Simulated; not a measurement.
**Geometry relaxation, with input and output: Al3N (part 1 of 2)**

System: Al3N (slab, 4 atoms in the cell).
Method: DFT PBE, scalar-relativistic, plane waves, PAW, PAW set soft_1, no spin polarisation.

The structure derives from an entry of the Crystallography Open Database. The input holds or restrains some coordinates. Forces given for the steps count only the free coordinates. Figures and captions count atoms from 1; the log counts them from 0 in places.

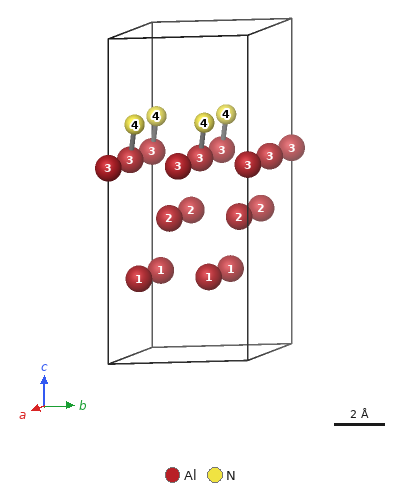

Figure 1. The starting structure (ball-and-stick view of the 2 × 2 repeat of the cell, with the vacuum cut short, seen slightly off an axis; bonded neighbours outside the cell are drawn too; atoms are numbered from 1 in the order of the input). An atom can appear more than once, as a periodic image.

**The input**
```yaml
crystal:
  lattice:
    - [2.8567582919, 0.0, 0.0]
    - [-1.428379146, 2.4740252533, 0.0]
    - [0.0, 0.0, 20.1013781961]
  atoms:
    - { symbol: Al, position: [0.6666666667, 0.3333333333, 0.1989913309] }
    - { symbol: Al, position: [0.3333333333, 0.6666666667, 0.3134471576] }
    - { symbol: Al, position: [0.0, 0.0, 0.4278999237] }
    - { symbol: "N", position: [0.3333333333, 0.1666666667, 0.5036669914] }
basis:
  ecutwfc: 420
kpoints:
  mp_grid: { grid: [9, 9, 1] }
hamiltonian:
  xc: pbe
  pseudopotentials: { kind: paw, paw: { folder: soft_1 } }
scf:
  occupations: { method: gaussian, width: 0.1 }
output:
  forces: true
  eigenvalues: true
relax:
  adjacent_minimum: "off"
  f_tol: 0.025
  max_steps: 16
  constraints: [{ sites: [0, 1, 2] }, { sites: [3], fix: xy }]
efield:
  axis: 3
  dipole_correction: true
  ramp_width: 0.04
```

Run on 1 thread of Intel Xeon @ 2.50GHz (Skylake/Cascade Lake), 12 GiB of memory available, shared host.

Launched with:
```bash
dft run input.yaml --threads 1 --pin off --max-ram 3072MiB --backend cpu --events-out ev --progress --plain --runs-dir out
```

**Log**
```
Engine: dft, x86_64-unknown-linux-gnu
Pseudopotentials: kind: paw
Pseudopotential: Al, paw, valence charge 3, recommended cutoff 420 eV (normal), [file]
Pseudopotential: N, paw, valence charge 5, recommended cutoff 420 eV (normal), [file]
Functional definition: PBE
  parameter kappa = 0.804
  parameter beta = 0.06672455060314922
  exchange = pbe_x(kappa = kappa, mu = beta*pi^2/3)
  correlation = pbe_c(beta = beta)
Crystal: 4 atoms, lattice volume = 142.070 Å³
Basis set: ecut = 420 eV, 2791 PW (Γ), exchange–correlation on 40×40×270 points (8 copies of the dense FFT grid, shifted against one another)
Bands: 11, of which v1, the nominal top of the filled ones, is band 7 counted from 1 (6 counted from 0)
Symmetry: 2 space group operations
Space group: Cm (ITA 8), of the structure as read, at distance tolerance 5.2e-5 Å
k-points: 25 of 81 (time reversal used)
Non-local potential: Al, projectors of the file, l = 0: 2, l = 1: 2, l = 2: 1
Non-local potential: N, projectors of the file, l = 0: 2, l = 1: 2, l = 2: 1
PAW form: soft (Blöchl's): semilocal exchange-correlation on the pseudo side does not see the compensation charge
PAW one-centre angular grid: Al, 110 points (default); XC on 64 Gauss nodes
PAW one-centre angular grid: N, 110 points (default); XC on 64 Gauss nodes
Initial density: superposition of atomic densities (neutral atoms: chi_scale 0, normalization atom)
Initial wavefunctions: pseudopotential atomic-orbital guess
Functional: x = pbe(κ = 0.804, μ = 0.2195149727645171), c = pbe(β = 0.06672455060314922)
SCF iter   1: F=—  HF=-1995.751825 eV  |F-HF|=—  |Δ(HF+E_count)|=         —  Δρ=8.79e-2  dr2=7.85e1  ethr=3.10e-3  p=0.000 e·Å  D=1.09e-7 V/Å  ΔV_dip=-0.00 eV  dr2_dipole=3.73e1  V_vac-E_F(+/−)=8.13/8.13 eV  ⟨swp⟩=9.0  Hψ=2477  notcnv=0
efield: sawtooth ramp at fractional position 0.8313 (placed from the atoms, in the widest stretch of the axis that holds none; the zero of the levels goes with the place), width 0.0400; the density the first Hamiltonian is built on has a dipole p = 0.000 e·Å; the dipole correction subtracts the counter field D = 1.09e-7 V/Å, which shifts the + side's vacuum level by -0.00 eV against the − side's; the planar-averaged density in the ramp window peaks in size at 3.4e-7 e/Å³
preconditioner: auto → none  [insulator: Δε(μ)=0.291 eV  Ē_g=8.181 eV  σ=0.100 eV  W_gap=0.95  n_scr=10 (ndim 8)  ℏωp=11.7 eV  f_vac=0.478  D(μ)=0.07/eV (n_scr^D=0)  ε∞_Penn≈3.0]
SCF iter   2: F=—  HF=-2605.319722 eV  |F-HF|=—  |Δ(HF+E_count)|=    6.10e2  Δρ=3.11e-1  dr2=4.20e3  ethr=3.10e-3  p=-3.827 e·Å  D=-4.87e0 V/Å  ΔV_dip=97.98 eV  dr2_dipole=4.04e3  V_vac-E_F(+/−)=87.86/-10.12 eV  ⟨swp⟩=25.1  Hψ=6876  notcnv=0  defer=73  recentre
preconditioner: auto → LDOS  [insulator: Δε(μ)=0.112 eV  Ē_g=8.537 eV  σ=0.100 eV  W_gap=0.51  n_scr=10 (ndim 8)  ℏωp=11.5 eV  f_vac=0.495  D(μ)=2.65/eV (n_scr^D=10)  ε∞_Penn≈2.8  β→1.0]
SCF iter   3: F=—  HF=-1997.510514 eV  |F-HF|=—  |Δ(HF+E_count)|=    6.08e2  Δρ=1.02e-1  dr2=1.58e2  ethr=3.10e-3  p=-0.245 e·Å  D=-3.12e-1 V/Å  ΔV_dip=6.26 eV  dr2_dipole=6.21e1  V_vac-E_F(+/−)=10.64/4.36 eV  ⟨swp⟩=12.6  Hψ=3447  notcnv=0  defer=6
SCF iter   4: F=—  HF=-1993.219583 eV  |F-HF|=—  |Δ(HF+E_count)|=    4.29e0  Δρ=3.59e-2  dr2=9.64e0  ethr=3.10e-3  p=-0.102 e·Å  D=-1.30e-1 V/Å  ΔV_dip=2.62 eV  dr2_dipole=2.46e0  V_vac-E_F(+/−)=9.26/6.63 eV  ⟨swp⟩=6.1  Hψ=1158  notcnv=0  defer=9
SCF iter   5: F=—  HF=-1992.773167 eV  |F-HF|=—  |Δ(HF+E_count)|=   4.46e-1  Δρ=7.73e-3  dr2=9.49e-1  ethr=3.10e-3  p=-0.089 e·Å  D=-1.13e-1 V/Å  ΔV_dip=2.28 eV  dr2_dipole=1.72e-1  V_vac-E_F(+/−)=9.04/6.75 eV  ⟨swp⟩=4.0  Hψ=789  notcnv=0  defer=12
SCF iter   6: F=—  HF=-1992.788006 eV  |F-HF|=—  |Δ(HF+E_count)|=   1.48e-2  Δρ=2.31e-2  dr2=5.67e0  ethr=3.10e-3  p=-0.127 e·Å  D=-1.62e-1 V/Å  ΔV_dip=3.26 eV  dr2_dipole=2.46e0  V_vac-E_F(+/−)=8.53/5.27 eV  ⟨swp⟩=4.4  Hψ=498  notcnv=0  defer=11  recentre
SCF iter   7: F=—  HF=-1992.756697 eV  |F-HF|=—  |Δ(HF+E_count)|=   3.13e-2  Δρ=1.27e-2  dr2=2.74e0  ethr=3.10e-3  p=-0.163 e·Å  D=-2.07e-1 V/Å  ΔV_dip=4.16 eV  dr2_dipole=1.10e0  V_vac-E_F(+/−)=8.77/4.61 eV  ⟨swp⟩=3.5  Hψ=613  notcnv=0  defer=7
SCF iter   8: F=—  HF=-1992.688773 eV  |F-HF|=—  |Δ(HF+E_count)|=   6.79e-2  Δρ=3.91e-3  dr2=2.42e-1  ethr=3.10e-3  p=-0.165 e·Å  D=-2.11e-1 V/Å  ΔV_dip=4.23 eV  dr2_dipole=9.97e-2  V_vac-E_F(+/−)=8.55/4.32 eV  ⟨swp⟩=1.2  Hψ=329  notcnv=0  defer=7
SCF iter   9: F=—  HF=-1992.685502 eV  |F-HF|=—  |Δ(HF+E_count)|=   3.27e-3  Δρ=2.95e-3  dr2=1.05e-1  ethr=1.73e-3  p=-0.173 e·Å  D=-2.21e-1 V/Å  ΔV_dip=4.44 eV  dr2_dipole=4.29e-2  V_vac-E_F(+/−)=8.37/3.93 eV  ⟨swp⟩=2.4  Hψ=434  notcnv=0  defer=7
SCF iter  10: F=—  HF=-1992.683497 eV  |F-HF|=—  |Δ(HF+E_count)|=   2.01e-3  Δρ=1.31e-3  dr2=2.09e-2  ethr=7.47e-4  p=-0.170 e·Å  D=-2.17e-1 V/Å  ΔV_dip=4.36 eV  dr2_dipole=8.29e-3  V_vac-E_F(+/−)=8.41/4.05 eV  ⟨swp⟩=1.7  Hψ=341  notcnv=0  defer=7
SCF iter  11: F=—  HF=-1992.682877 eV  |F-HF|=—  |Δ(HF+E_count)|=   6.19e-4  Δρ=2.02e-4  dr2=3.88e-4  ethr=1.49e-4  p=-0.169 e·Å  D=-2.15e-1 V/Å  ΔV_dip=4.32 eV  dr2_dipole=1.84e-4  V_vac-E_F(+/−)=8.42/4.11 eV  ⟨swp⟩=1.8  Hψ=345  notcnv=0  defer=7
SCF iter  12: F=—  HF=-1992.682828 eV  |F-HF|=—  |Δ(HF+E_count)|=   4.97e-5  Δρ=4.26e-5  dr2=1.85e-5  ethr=2.77e-6  p=-0.169 e·Å  D=-2.15e-1 V/Å  ΔV_dip=4.32 eV  dr2_dipole=9.97e-6  V_vac-E_F(+/−)=8.43/4.12 eV  ⟨swp⟩=2.4  Hψ=430  notcnv=0  defer=7
SCF iter  13: F=-1992.682817 eV  HF=-1992.682830 eV  |F-HF|=1.31e-5  |Δ(HF+E_count)|=   2.01e-6  Δρ=2.93e-5  dr2=9.31e-6  ethr=1.12e-7  p=-0.169 e·Å  D=-2.15e-1 V/Å  ΔV_dip=4.32 eV  dr2_dipole=4.67e-6  V_vac-E_F(+/−)=8.44/4.12 eV  ⟨swp⟩=15.7  Hψ=3438  notcnv=0
SCF 1 converged in 13 iterations: F = -1992.682817 eV  dr2 = 9.31e-6
  greatest PAW one-centre occupation: 0.851 electrons in one spin orbital (limit 2), on the N atom at site 3 (counted from 0), in its partial waves of l = 0
relax step   1: F+E_penalty+E_count = -1992.68281658 eV  Δ(F+E_penalty+E_count) = +0.000e0 eV  max|allowed force component| = 8.062e-1 eV/Å  Δτ_max = 0.0000 Å  (13 SCF iters, dr2 threshold 1.56e-5 eV, accepted)
Initial density: handed on by an earlier stage of this run
Initial wavefunctions: those handed on with the density
iter 1 solved again at ethr=6.77e-4 eV; its pass at ethr=3.10e-3 eV (dr2=9.48e-2 eV) is discarded
SCF iter   1: F=—  HF=-1992.697067 eV  |F-HF|=—  |Δ(HF+E_count)|=         —  Δρ=3.52e-3  dr2=9.42e-2  ethr=6.77e-4  p=-0.169 e·Å  D=-2.15e-1 V/Å  ΔV_dip=4.32 eV  dr2_dipole=3.48e-2  V_vac-E_F(+/−)=8.40/4.09 eV  ⟨swp⟩=1.0  Hψ=1161  notcnv=0  defer=5
efield: sawtooth ramp at fractional position 0.8313 (handed on by an earlier solve), width 0.0400; the density the first Hamiltonian is built on has a dipole p = -0.169 e·Å; the dipole correction subtracts the counter field D = -2.15e-1 V/Å, which shifts the + side's vacuum level by +4.32 eV against the − side's; the planar-averaged density in the ramp window peaks in size at 1.7e-6 e/Å³
preconditioner: auto → LDOS  [metal: Δε(μ)=0.042 eV  Ē_g=7.083 eV  σ=0.100 eV  W_gap=0.23  n_scr=10 (ndim 8)  ℏωp=11.7 eV  f_vac=0.496  D(μ)=3.29/eV (n_scr^D=12)  β→1.0]
SCF iter   2: F=—  HF=-1992.694209 eV  |F-HF|=—  |Δ(HF+E_count)|=   2.86e-3  Δρ=7.85e-4  dr2=8.49e-4  ethr=6.73e-4  p=-0.168 e·Å  D=-2.14e-1 V/Å  ΔV_dip=4.31 eV  dr2_dipole=9.93e-5  V_vac-E_F(+/−)=8.40/4.09 eV  ⟨swp⟩=1.2  Hψ=276  notcnv=0  defer=5
SCF iter   3: F=—  HF=-1992.694471 eV  |F-HF|=—  |Δ(HF+E_count)|=   2.63e-4  Δρ=2.76e-4  dr2=3.92e-4  ethr=6.07e-6  p=-0.168 e·Å  D=-2.14e-1 V/Å  ΔV_dip=4.30 eV  dr2_dipole=1.10e-4  V_vac-E_F(+/−)=8.40/4.10 eV  ⟨swp⟩=2.5  Hψ=506  notcnv=0  defer=5
SCF iter   4: F=-1992.694455 eV  HF=-1992.694461 eV  |F-HF|=5.99e-6  |Δ(HF+E_count)|=   1.05e-5  Δρ=4.69e-5  dr2=7.97e-6  ethr=2.90e-7  p=-0.168 e·Å  D=-2.14e-1 V/Å  ΔV_dip=4.30 eV  dr2_dipole=2.24e-6  V_vac-E_F(+/−)=8.41/4.11 eV  ⟨swp⟩=8.0  Hψ=1846  notcnv=0
SCF 2 converged in 4 iterations: F = -1992.694455 eV  dr2 = 7.97e-6
relax step   2: F+E_penalty+E_count = -1992.69445473 eV  Δ(F+E_penalty+E_count) = -1.164e-2 eV  max|allowed force component| = 4.629e-1 eV/Å  Δτ_max = 0.0184 Å  (4 SCF iters, dr2 threshold 4.06e-5 eV, accepted)
iter 1 solved again at ethr=1.15e-3 eV; its pass at ethr=3.10e-3 eV (dr2=1.61e-1 eV) is discarded
```
